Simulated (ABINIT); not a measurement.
# LiF (P6_3mc): making up for missing bands, part 2 of 2

Can a closure trick stand in for empty bands in GW on LiF (P6_3mc)?

ABINIT 10.8.3.22 (patched build); LDA and many-body steps on it, plane waves. Known limits of the many-body steps: not at the basis limit; coarse k mesh.

So far. Step 3 (Screening, 3×3×2 mesh, 39 bands, screening to 122.5 eV): Local fields lower ε∞ by 4 %. On a Γ-centred mesh this coarse the value itself is usually too large, while a short band sum pulls it down. Step 4 (39 bands): The gap on the mesh goes from 7.63 eV to 12.20 eV, a correction of +4.57 eV.

**6. 18 bands**

This step: G0W0 on LDA, plane waves, norm-conserving pseudopotentials.

Input file run.abi:

```
acell 3*1.0 Angstrom
rprim 
  3.060939817494 -0.000000000024 0.000000000000
  -1.530469908727 2.650851641417 0.000000000000
  0.000000000000 0.000000000000 4.807324570000
ntypat 2
znucl 3 9
natom 4
typat 1 1 2 2
xred 
  0.333333333333 0.666666666667 0.381154260000
  0.666666666667 0.333333333333 0.881154260000
  0.333333333333 0.666666666667 0.993843740000
  0.666666666667 0.333333333333 0.493843740000
pp_dirpath "pseudos"
pseudos "Li.upf, F.upf"
ecut 36
ngkpt 3 3 2
nshiftk 1
shiftk 0 0 0
kptopt 1
chksymbreak 0
istwfk *1
occopt 1
irdwfk 1
optdriver 4
nband 18
gwcalctyp 0
ecutsigx 36
symsigma 1
nkptgw 1
kptgw 
  0.0000000000 0.0000000000 0.0000000000
bdgw 
  8 12
ecuteps 4.5
irdscr 1
ppmodel 1
indata_prefix "in"
outdata_prefix "out"
tmpdata_prefix "tmp"
```

Launch:

```console
abinit run.abi > log
```

Numbers of over 12 decimals in the logs are rounded to 6 here.

Log:

```text
.Version 10.8.3.22 of ABINIT. v10.8.2 released Aug 2026.

 Symmetries : space group P6_3 m c (#186); Bravais hP (primitive hexag.)
[... echo of the input left out ...]
== DATASET  1 ==================================================================
-   mpi_nproc: 1, omp_nthreads: -1 (-1 if OMP is not activated)

--- !DatasetInfo
iteration_state: {dtset: 1, }
dimensions: {natom: 4, nkpt: 6, mband: 18, nsppol: 1, nspinor: 1, nspden: 1, mpw: 2730, }
cutoff_energies: {ecut:  36.0, pawecutdg:  -1.0, }
electrons: {nelect:   2.00000000E+01, charge:   0.00000000E+00, occopt:   1.00000000E+00, tsmear:   1.00000000E-02, }

 SIGMA: Calculation of the GW corrections

 Based on a program developped by R.W. Godby, V. Olevano, G. Onida, and L. Reining.
 Incorporated in ABINIT by V. Olevano, G.-M. Rignanese, and M. Torrent.
.Using double precision arithmetic ; gwpc =  8

[... cell and pseudopotentials left out ...]
--------------------------------------------------------------------------------

 ==== K-mesh for the wavefunctions ====
 Number of points in the irreducible wedge :     6
[... list of points left out ...]
 Together with 12 symmetry operations and time-reversal symmetry
 yields    18 points in the full Brillouin Zone.

 ==== Q-mesh for screening function ====
 Number of points in the irreducible wedge :     6
[... list of points left out ...]
 Together with 12 symmetry operations and time-reversal symmetry
 yields    18 points in the full Brillouin Zone.

 vcoul_init : cutoff-mode = AUXILIARY_FUNCTION
 q-points for optical limit:   1
     1)      0.000010    0.000020    0.000030
 setmesh: FFT mesh size selected  =    27x   27x   50
          total number of points  =        36450

 Number of electrons calculated from density =   20.0000; Expected =   20.0000
[...]
number of q-points in IBZ                           6
 number of symmetry operations                      12
 number of k-points in BZ                           18
 number of q-points in BZ                           18
 number of frequencies for dSigma/dE                 9
 frequency step for dSigma/dE [eV]                0.25
 number of omega for Sigma on real axis              0
 max omega for Sigma on real axis  [eV]           0.00
 zcut for avoiding poles [eV]                     0.10

 EPSILON^-1 parameters (SCR file):
 dimension of the eps^-1 matrix on file            111
 dimension of the eps^-1 matrix used               111
 number of plane-waves for wavefunctions          2719
 number of bands                                    18
 number of q-points in IBZ                           6
 number of frequencies                               2
 number of real frequencies                          1
 number of imag frequencies                          1

 matrix elements of self-energy operator (all in [eV])

 Perturbative Calculation

--- !SelfEnergy_ee
iteration_state: {dtset: 1, }
kpoint     : [   0.000,    0.000,    0.000, ]
spin       : 1
KS_gap     :    7.629
QP_gap     :   12.910
Delta_QP_KS:    5.281
data: !SigmaeeData |
     Band     E0 <VxcDFT>   SigX SigC(E0)      Z dSigC/dE  Sig(E)    E-E0       E
        8  -2.904 -22.386 -30.091   4.635   0.817  -0.225 -24.893  -2.507  -5.411
        9  -2.904 -22.386 -30.091   4.635   0.817  -0.225 -24.893  -2.507  -5.411
       10  -2.751 -22.530 -30.170   4.650   0.816  -0.226 -24.969  -2.439  -5.190
       11   4.878  -9.847  -4.920  -1.779   0.903  -0.108  -7.005   2.842   7.720
       12   9.090 -12.247  -6.707  -1.601   0.887  -0.128  -8.753   3.493  12.583

== END DATASET(S) ==============================================================
================================================================================

 -outvars: echo values of variables after computation  --------
           etotal      0.0000000000E+00
            nband          18
             nkpt           6
          spgroup         186
 [... the other variables as echoed above ...]

 Calculation completed.
```

The job ended after 2.2 s (1 MPI rank of Arm Neoverse V1, shared host; peak memory 0.11 GiB).

This step gave:

| Quantity | Value |
| --- | --- |
| G0W0 gap on the points computed | 12.91 eV |
| starting gap on the mesh | 7.629 eV |
| k of the valence top | 0, 0, 0 |
| k of the conduction bottom | 0, 0, 0 |
| Z at the valence top | 0.816 |
| Z at the conduction bottom | 0.903 |
| least direct G0W0 gap on the computed points | 12.91 eV |

Against G0W0 in ABINIT (3×3×2 mesh, 39 bands, screening to 122.5 eV, Godby-Needs plasmon pole), the gap moves by +0.708 eV.

**7. Screening, 3×3×2 mesh, 18 bands, screening to 122.5 eV**

This step: RPA screening on LDA, plane waves, norm-conserving pseudopotentials.

run.abi, as its differences from that of step 6:

```diff
@@ -25,15 +25,10 @@
 irdwfk 1
-optdriver 4
+optdriver 3
 nband 18
-gwcalctyp 0
-ecutsigx 36
-symsigma 1
-nkptgw 1
-kptgw 
-  0.0000000000 0.0000000000 0.0000000000
-bdgw 
-  8 12
 ecuteps 4.5
-irdscr 1
-ppmodel 1
+inclvkb 2
+awtr 1
+symchi 1
+gwcomp 1
+gwencomp 2
 indata_prefix "in"
```

Launch:

```console
abinit run.abi > log
```

Log:

```text
.Version 10.8.3.22 of ABINIT. v10.8.2 released Aug 2026.

 Symmetries : space group P6_3 m c (#186); Bravais hP (primitive hexag.)
[... echo of the input left out ...]
== DATASET  1 ==================================================================
-   mpi_nproc: 1, omp_nthreads: -1 (-1 if OMP is not activated)

--- !DatasetInfo
iteration_state: {dtset: 1, }
dimensions: {natom: 4, nkpt: 6, mband: 18, nsppol: 1, nspinor: 1, nspden: 1, mpw: 2730, }
cutoff_energies: {ecut:  36.0, pawecutdg:  -1.0, }
[...]
--------------------------------------------------------------------------------
[... chi0 elements left out ...]
 For q-point:  0.000010 0.000020 0.000030
  dielectric constant =   1.7372
  dielectric constant without local fields =   1.7687

  Average fulfillment of the sum rule on Im[epsilon] for q-point    1 :    110.25  [%]
[... wings left out ...]
  q-point number  2        q = ( 0.333333, 0.000000, 0.000000) [r.l.u.]
--------------------------------------------------------------------------------
[... chi0 elements left out ...]
  Average fulfillment of the sum rule on Im[epsilon] for q-point    2 :    118.40  [%]

 [... 4 further q-points ...]
```

The job ended after 5.9 s (1 MPI rank; peak memory 0.11 GiB).

This step gave:

```
ε∞ with local fields, on this mesh, along the program's q direction : 1.737
the same without local fields                                       : 1.769
plasma frequency                                                    : 26.59 eV
plane waves in the screening matrix                                 : 111
```

**8. 18 bands, completed**

This step: G0W0 on LDA, plane waves, norm-conserving pseudopotentials.

run.abi, as its differences from that of step 7:

```diff
@@ -25,8 +25,15 @@
 irdwfk 1
-optdriver 3
+optdriver 4
 nband 18
+gwcalctyp 0
+ecutsigx 36
+symsigma 1
+nkptgw 1
+kptgw 
+  0.0000000000 0.0000000000 0.0000000000
+bdgw 
+  8 12
 ecuteps 4.5
-inclvkb 2
-awtr 1
-symchi 1
+irdscr 1
+ppmodel 1
 gwcomp 1
```

Launch:

```console
abinit run.abi > log
```

Log:

```text
.Version 10.8.3.22 of ABINIT. v10.8.2 released Aug 2026.

 Symmetries : space group P6_3 m c (#186); Bravais hP (primitive hexag.)
[... echo of the input left out ...]
== DATASET  1 ==================================================================
-   mpi_nproc: 1, omp_nthreads: -1 (-1 if OMP is not activated)

--- !DatasetInfo
iteration_state: {dtset: 1, }
dimensions: {natom: 4, nkpt: 6, mband: 18, nsppol: 1, nspinor: 1, nspden: 1, mpw: 2730, }
cutoff_energies: {ecut:  36.0, pawecutdg:  -1.0, }
[...]
10  -2.751 -22.530 -30.170   4.088   0.832  -0.202 -25.484  -2.955  -5.706
       11   4.878  -9.847  -4.920  -2.476   0.905  -0.106  -7.630   2.218   7.095
       12   9.090 -12.247  -6.707  -2.430   0.894  -0.118  -9.465   2.781  11.871

== END DATASET(S) ==============================================================
================================================================================

 -outvars: echo values of variables after computation  --------
           etotal      0.0000000000E+00
            nband          18
             nkpt           6
          spgroup         186
 [... the other variables as echoed above ...]

 Calculation completed.
```

The job ended after 2.2 s (1 MPI rank; peak memory 0.11 GiB).

Numbers from this step:

```yaml
g0w0_gap_on_the_points_computed: 12.80 eV
starting_gap_on_the_mesh: 7.629 eV
k_of_the_valence_top: 0, 0, 0
k_of_the_conduction_bottom: 0, 0, 0
least_direct_g0w0_gap_on_the_computed_points: 12.80 eV
```

Against G0W0 in ABINIT (3×3×2 mesh, 39 bands, screening to 122.5 eV, Godby-Needs plasmon pole), the gap moves by +0.599 eV.

**9. Screening, 3×3×2 mesh, 20 bands, screening to 122.5 eV**

This step: RPA screening on LDA, plane waves, norm-conserving pseudopotentials.

run.abi, as its differences from that of step 8:

```diff
@@ -25,17 +25,8 @@
 irdwfk 1
-optdriver 4
-nband 18
-gwcalctyp 0
-ecutsigx 36
-symsigma 1
-nkptgw 1
-kptgw 
-  0.0000000000 0.0000000000 0.0000000000
-bdgw 
-  8 12
+optdriver 3
+nband 20
 ecuteps 4.5
-irdscr 1
-ppmodel 1
-gwcomp 1
-gwencomp 2
+inclvkb 2
+awtr 1
+symchi 1
 indata_prefix "in"
```

Launch:

```console
abinit run.abi > log
```

Log:

```text
.Version 10.8.3.22 of ABINIT. v10.8.2 released Aug 2026.

 Symmetries : space group P6_3 m c (#186); Bravais hP (primitive hexag.)
[... echo of the input left out ...]
== DATASET  1 ==================================================================
-   mpi_nproc: 1, omp_nthreads: -1 (-1 if OMP is not activated)

--- !DatasetInfo
iteration_state: {dtset: 1, }
dimensions: {natom: 4, nkpt: 6, mband: 20, nsppol: 1, nspinor: 1, nspden: 1, mpw: 2730, }
cutoff_energies: {ecut:  36.0, pawecutdg:  -1.0, }
[...]
--------------------------------------------------------------------------------
[... chi0 elements left out ...]
 For q-point:  0.000010 0.000020 0.000030
  dielectric constant =   1.7751
  dielectric constant without local fields =   1.8159

  Average fulfillment of the sum rule on Im[epsilon] for q-point    1 :     15.29  [%]
[... wings left out ...]
  q-point number  2        q = ( 0.333333, 0.000000, 0.000000) [r.l.u.]
--------------------------------------------------------------------------------
[... chi0 elements left out ...]
  Average fulfillment of the sum rule on Im[epsilon] for q-point    2 :     20.75  [%]

 [... 4 further q-points ...]
```

Wall time 3.4 s (1 MPI rank); peak memory 0.11 GiB.

Numbers from this step:

| Quantity | Value |
| --- | --- |
| ε∞ with local fields, on this mesh, along the program's q direction | 1.775 |
| the same without local fields | 1.816 |
| plasma frequency | 26.59 eV |
| plane waves in the screening matrix | 111 |

**10. 20 bands**

This step: G0W0 on LDA, plane waves, norm-conserving pseudopotentials.

run.abi, as its differences from that of step 9:

```diff
@@ -25,8 +25,15 @@
 irdwfk 1
-optdriver 3
+optdriver 4
 nband 20
+gwcalctyp 0
+ecutsigx 36
+symsigma 1
+nkptgw 1
+kptgw 
+  0.0000000000 0.0000000000 0.0000000000
+bdgw 
+  8 12
 ecuteps 4.5
-inclvkb 2
-awtr 1
-symchi 1
+irdscr 1
+ppmodel 1
 indata_prefix "in"
```

Launch:

```console
abinit run.abi > log
```

Log:

```text
.Version 10.8.3.22 of ABINIT. v10.8.2 released Aug 2026.

 Symmetries : space group P6_3 m c (#186); Bravais hP (primitive hexag.)
[... echo of the input left out ...]
== DATASET  1 ==================================================================
-   mpi_nproc: 1, omp_nthreads: -1 (-1 if OMP is not activated)

--- !DatasetInfo
iteration_state: {dtset: 1, }
dimensions: {natom: 4, nkpt: 6, mband: 20, nsppol: 1, nspinor: 1, nspden: 1, mpw: 2730, }
cutoff_energies: {ecut:  36.0, pawecutdg:  -1.0, }
[...]
10  -2.751 -22.530 -30.170   4.748   0.818  -0.223 -24.895  -2.366  -5.117
       11   4.878  -9.847  -4.920  -1.928   0.901  -0.109  -7.144   2.703   7.581
       12   9.090 -12.247  -6.707  -1.763   0.885  -0.130  -8.903   3.343  12.433

== END DATASET(S) ==============================================================
================================================================================

 -outvars: echo values of variables after computation  --------
           etotal      0.0000000000E+00
            nband          20
             nkpt           6
          spgroup         186
 [... the other variables as echoed above ...]

 Calculation completed.
```

It took 2.2 s on 1 MPI rank; peak memory 0.11 GiB.

Numbers from this step:

```
G0W0 gap on the points computed              : 12.70 eV
starting gap on the mesh                     : 7.629 eV
k of the valence top                         : 0, 0, 0
k of the conduction bottom                   : 0, 0, 0
least direct G0W0 gap on the computed points : 12.70 eV
```

Against G0W0 in ABINIT (3×3×2 mesh, 39 bands, screening to 122.5 eV, Godby-Needs plasmon pole), the gap moves by +0.496 eV.

**11. Screening, 3×3×2 mesh, 20 bands, screening to 122.5 eV**

This step: RPA screening on LDA, plane waves, norm-conserving pseudopotentials.

run.abi, as its differences from that of step 10:

```diff
@@ -25,15 +25,10 @@
 irdwfk 1
-optdriver 4
+optdriver 3
 nband 20
-gwcalctyp 0
-ecutsigx 36
-symsigma 1
-nkptgw 1
-kptgw 
-  0.0000000000 0.0000000000 0.0000000000
-bdgw 
-  8 12
 ecuteps 4.5
-irdscr 1
-ppmodel 1
+inclvkb 2
+awtr 1
+symchi 1
+gwcomp 1
+gwencomp 1.5
 indata_prefix "in"
```

Launch:

```console
abinit run.abi > log
```

Log:

```text
.Version 10.8.3.22 of ABINIT. v10.8.2 released Aug 2026.

 Symmetries : space group P6_3 m c (#186); Bravais hP (primitive hexag.)
[... echo of the input left out ...]
== DATASET  1 ==================================================================
-   mpi_nproc: 1, omp_nthreads: -1 (-1 if OMP is not activated)

--- !DatasetInfo
iteration_state: {dtset: 1, }
dimensions: {natom: 4, nkpt: 6, mband: 20, nsppol: 1, nspinor: 1, nspden: 1, mpw: 2730, }
cutoff_energies: {ecut:  36.0, pawecutdg:  -1.0, }
[...]
--------------------------------------------------------------------------------
[... chi0 elements left out ...]
 For q-point:  0.000010 0.000020 0.000030
  dielectric constant =   1.7783
  dielectric constant without local fields =   1.8159

  Average fulfillment of the sum rule on Im[epsilon] for q-point    1 :     96.45  [%]
[... wings left out ...]
  q-point number  2        q = ( 0.333333, 0.000000, 0.000000) [r.l.u.]
--------------------------------------------------------------------------------
[... chi0 elements left out ...]
  Average fulfillment of the sum rule on Im[epsilon] for q-point    2 :    103.33  [%]

 [... 4 further q-points ...]
```

Run time: 6.2 s. Hardware: 1 MPI rank; peak memory 0.11 GiB.

This step gave:

```yaml
eps_infinity_with_local_fields_on_this_mesh_along_the_program_s_q_direction: 1.778
the_same_without_local_fields: 1.816
plasma_frequency: 26.59 eV
plane_waves_in_the_screening_matrix: 111
```

**12. 20 bands, completed**

This step: G0W0 on LDA, plane waves, norm-conserving pseudopotentials.

run.abi, as its differences from that of step 11:

```diff
@@ -25,8 +25,15 @@
 irdwfk 1
-optdriver 3
+optdriver 4
 nband 20
+gwcalctyp 0
+ecutsigx 36
+symsigma 1
+nkptgw 1
+kptgw 
+  0.0000000000 0.0000000000 0.0000000000
+bdgw 
+  8 12
 ecuteps 4.5
-inclvkb 2
-awtr 1
-symchi 1
+irdscr 1
+ppmodel 1
 gwcomp 1
```

Launch:

```console
abinit run.abi > log
```

Log:

```text
.Version 10.8.3.22 of ABINIT. v10.8.2 released Aug 2026.

 Symmetries : space group P6_3 m c (#186); Bravais hP (primitive hexag.)
[... echo of the input left out ...]
== DATASET  1 ==================================================================
-   mpi_nproc: 1, omp_nthreads: -1 (-1 if OMP is not activated)

--- !DatasetInfo
iteration_state: {dtset: 1, }
dimensions: {natom: 4, nkpt: 6, mband: 20, nsppol: 1, nspinor: 1, nspden: 1, mpw: 2730, }
cutoff_energies: {ecut:  36.0, pawecutdg:  -1.0, }
[...]
10  -2.751 -22.530 -30.170   4.049   0.831  -0.203 -25.514  -2.985  -5.736
       11   4.878  -9.847  -4.920  -2.664   0.902  -0.108  -7.806   2.042   6.919
       12   9.090 -12.247  -6.707  -2.670   0.891  -0.122  -9.689   2.558  11.648

== END DATASET(S) ==============================================================
================================================================================

 -outvars: echo values of variables after computation  --------
           etotal      0.0000000000E+00
            nband          20
             nkpt           6
          spgroup         186
 [... the other variables as echoed above ...]

 Calculation completed.
```

Run time: 2.3 s. Hardware: 1 MPI rank; peak memory 0.11 GiB.

Numbers from this step:

```yaml
g0w0_gap_on_the_points_computed: 12.65 eV
starting_gap_on_the_mesh: 7.629 eV
k_of_the_valence_top: 0, 0, 0
k_of_the_conduction_bottom: 0, 0, 0
least_direct_g0w0_gap_on_the_computed_points: 12.65 eV
```

Against G0W0 in ABINIT (3×3×2 mesh, 39 bands, screening to 122.5 eV, Godby-Needs plasmon pole), the gap moves by +0.453 eV.

**13. Side by side**

Times are wall times on 1 MPI rank of Arm Neoverse V1, shared host, good to a factor of about two. A run's time includes the screening step that it read.

```csv
run,mesh,bands,screening cutoff (eV),DFT gap (eV),gap on the mesh (eV),direct (eV),ε∞ used,time
39 bands,3×3×2,39,122.5,7.629,12.202,12.202,1.86,9.1 s
18 bands,3×3×2,18,122.5,7.629,12.910,12.910,1.73,5.2 s
"18 bands, completed",3×3×2,18,122.5,7.629,12.801,12.801,1.74,8.2 s
20 bands,3×3×2,20,122.5,7.629,12.698,12.698,1.78,5.6 s
"20 bands, completed",3×3×2,20,122.5,7.629,12.655,12.655,1.78,8.5 s
```

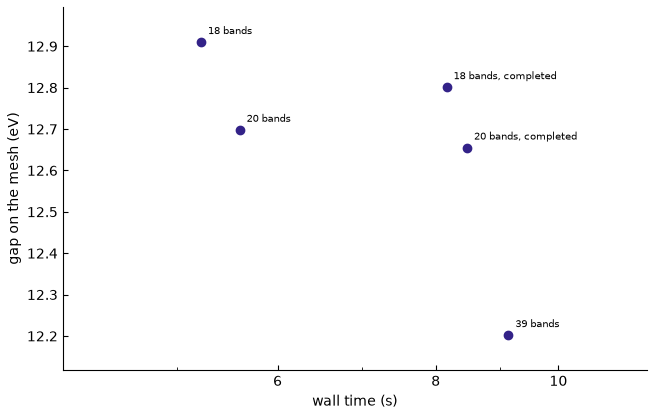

Result against wall time.

**14. Results**

```yaml
39_bands: 12.202 eV
18_bands: 12.910 eV
18_bands_completed: 12.801 eV
20_bands: 12.698 eV
20_bands_completed: 12.655 eV
```

What this shows: 18 bands: +0.708 eV against 39 bands. 18 bands, completed: +0.599 eV against 39 bands. 20 bands: +0.496 eV against 39 bands. 20 bands, completed: +0.453 eV against 39 bands. The row with most bands is itself short of the limit, so it is no exact reference, and agreement of a truncated run with it can be a cancellation between the edges. In the G0W0 runs levels were corrected at 1 k point alone, so a gap called «on the mesh» is the least over those, and an edge elsewhere would be missed. The 3×3×2 mesh is coarse for this cell, which bears on the long-range parts of exchange and screening.

[Paths, hosts, dates, memory and timing lines, banners, echoed tables and standing remarks are left out of the program output.]

[Logs are printed without paths, hosts, clocks, repeated set-up lines and the standing remarks that a program may print on its own settings, such as how far it seeks lower states.]

[Runs of the session that timed out or met a known fault of the program may be left out.]

[Hosts, paths, dates, database ids (printed as entryN), source tags and the programs' standing remarks are cut or masked in the printed files.]

[G0W0 gaps are taken among the corrected bands and points alone; a level outside them can change the order at an edge.]

[Where the unnamed code stands beside ABINIT at settings called matched, ABINIT's density can come from a denser mesh and the files from another edition; pairs whose starting gaps differed by over 0.03 eV were left out, so agreement reads better than it is.]
